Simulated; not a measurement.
**TmPd: density, localisation and related maps**

The calculation's input:

```
crystal:
  lattice:
    - [3.437, 0.0, 0.0]
    - [0.0, 3.437, 0.0]
    - [0.0, 0.0, 3.437]
  atoms:
    - { symbol: Tm, position: [0.5, 0.5, 0.5], spin: 2.0 }
    - { symbol: Pd, position: [0.0, 0.0, 0.0] }
hamiltonian:
  xc: pbe
  pseudopotentials: { kind: paw }
magnetization:
  spin_polarized: true
kpoints:
  mp_grid: { grid: [8, 8, 8] }
scf:
  occupations: { method: fermi_dirac, width: 0.05 }
output:
  forces: true
  stress: true
  eigenvalues: true
  write_density: true
  write_potential: true
  elf: true
  volumetric_format: npy
```

Launched as:

```sh
dft run input.yaml --threads 2 --pin off --max-ram 5120MiB --backend cpu --events-out ev --progress --plain --runs-dir out
```

Below, planes, directions and counts refer to the conventional cell (a = 3.44 Å, b = 3.44 Å, c = 3.44 Å, α = 90.00°, β = 90.00°, γ = 90.00°).

Space group Pm-3m; computed pressure about 5 GPa in this cell; the SCF solution may not be the lowest one; no Hubbard U on the f states and no spin–orbit coupling; the program warned that a lower state may break the symmetry; spin-polarised.

Level of theory: the program Kohn-Sham DFT of a periodic cell, PBE, built-in PAW.

In a PAW calculation such maps are meaningful between the atoms, not at the nuclei.

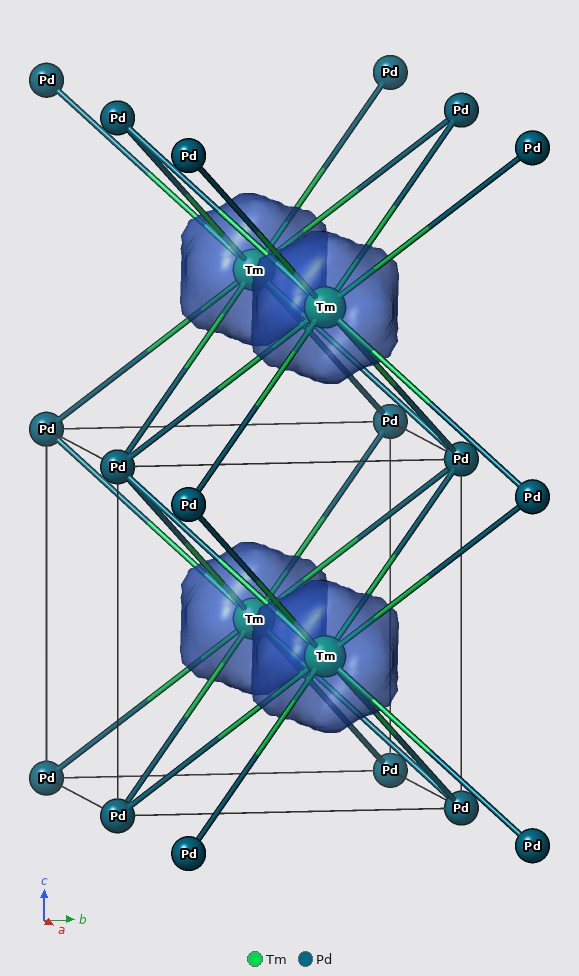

Figure 1. Isosurface of the magnetisation density (up minus down) at +0.1 e/Å³ (blue), seen slightly off an axis. Sticks mark near contacts.

### Where is the spin, and how is it ordered?

The spin density sits on Tm: +1.4 μB in one cell of 2 atoms: parallel moments, as they must be, since the calculation's own cell holds one magnetic site. The cell of the calculation (2 atoms) carries 1.4 μB of net spin moment.

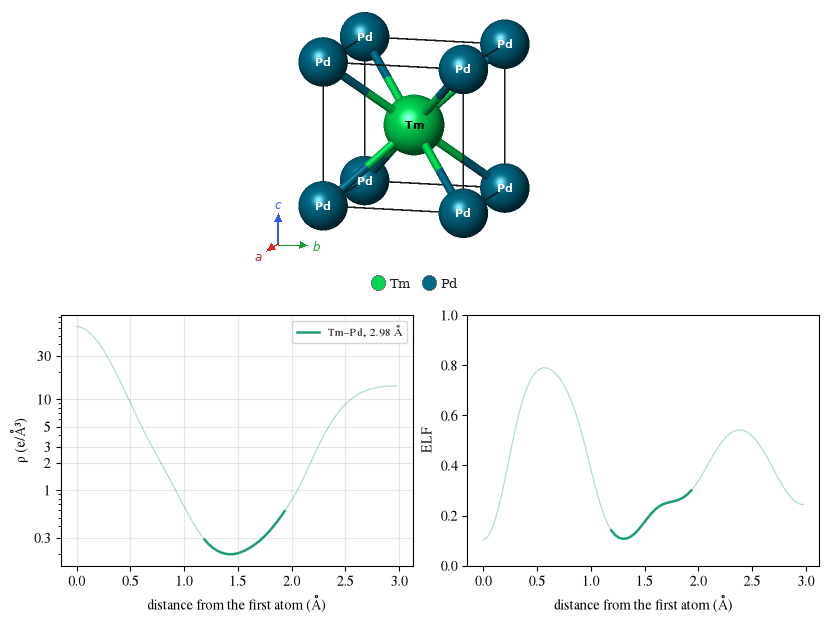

Figure 2. Valence pseudo-density and ELF along straight lines between neighbouring atoms. Thin, pale parts lie inside the atomic spheres. The structure is drawn too.

### What can be read from the curves?

Tm–Pd (2.98 Å): the density is about 0.2 e/Å³ at the midpoint; the ELF is about 0.15 at the midpoint; no localised pair shows between them.

The PBE single point behind this (2 atoms in its input) took 42 s on 2 threads of Intel Xeon at 2.7 GHz, with a peak memory of 0.47 GiB. The host was shared with other jobs. The program was a development build.
